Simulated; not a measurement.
```
Pt Se
1.0
     3.72400    0.00000    0.00000
    -1.86200    3.22508    0.00000
     0.00000    0.00000    5.06200
Pt Se
1 2
Direct
  0.00000 0.00000 0.00000
  0.33333 0.66667 0.25587
  0.66667 0.33333 0.74413
```

Space group P-3m1; the program warned that the cutoff is below the recommended one.

Method: DFT r2SCAN+rVV10, scalar-relativistic, plane waves, PAW.

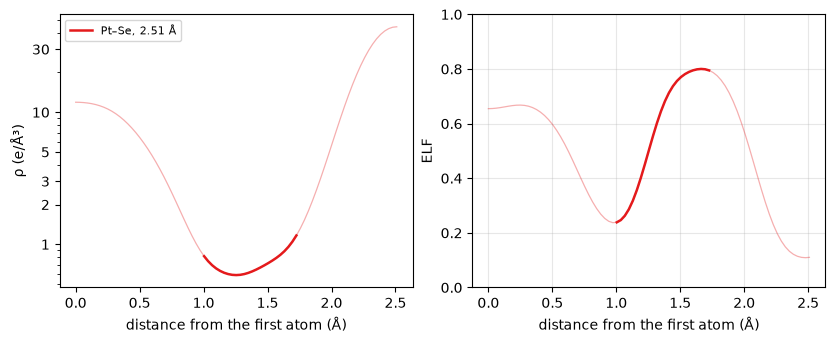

PtSe2. Valence electron density and electron localisation function along straight lines between neighbouring atoms. Thin, pale parts lie inside the atomic spheres.

The density is the valence pseudo-density of a PAW calculation; it isn't the true density close to the nuclei.

> What can be read from the curves?

Pt–Se (2.51 Å): ρ is about 0.58 e/Å³ halfway; the ELF is about 0.50 at the midpoint.

Timing: the r2SCAN+rVV10 relaxation behind this (3 atoms in its input) took 80 s of wall time on 4 threads of Arm Neoverse N1, with a peak memory of 0.88 GiB. The host was shared, so the time is rough. The program was a development build.
